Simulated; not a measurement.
# Si: phonon dispersion

Si (space group Fd3̄m, No. 227), a = 5.402 Å. The phonons were computed with LDA from force constants that density-functional perturbation theory gave on 4 × 4 × 4 wavevectors (a plane-wave cutoff of 420 eV and 12 × 12 × 12 k-points), at the computed lattice constants.

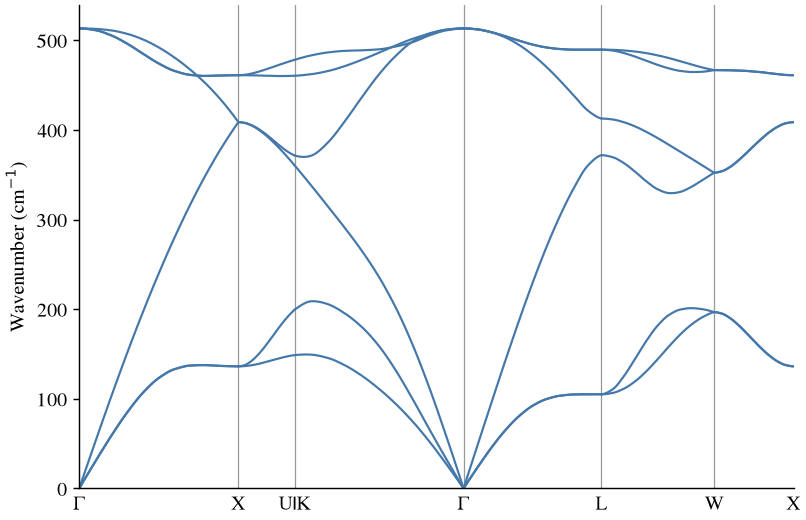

The primitive cell holds two atoms, which makes six branches: three acoustic ones and three optical ones. The top of the dispersion is 513 cm⁻¹, reached at Γ. Along Γ–X, for example, the two lowest branches coincide: they are the transverse acoustic pair, which reaches 136 cm⁻¹ at X. The slopes of the acoustic branches next to Γ give speeds of sound towards X of 4.8 km/s for the two transverse waves and 8.3 km/s for the longitudinal one.

The crystal structure behind this run, an ordinary form of Si, was measured under non-ambient conditions.

The run (DFPT phonons, LDA, Si, 2 atoms, k-mesh 12×12×12, cutoff 420 eV, q-mesh 4×4×4) took 36 s on 4 threads of Intel Xeon Platinum 8488C (Sapphire Rapids), shared host.
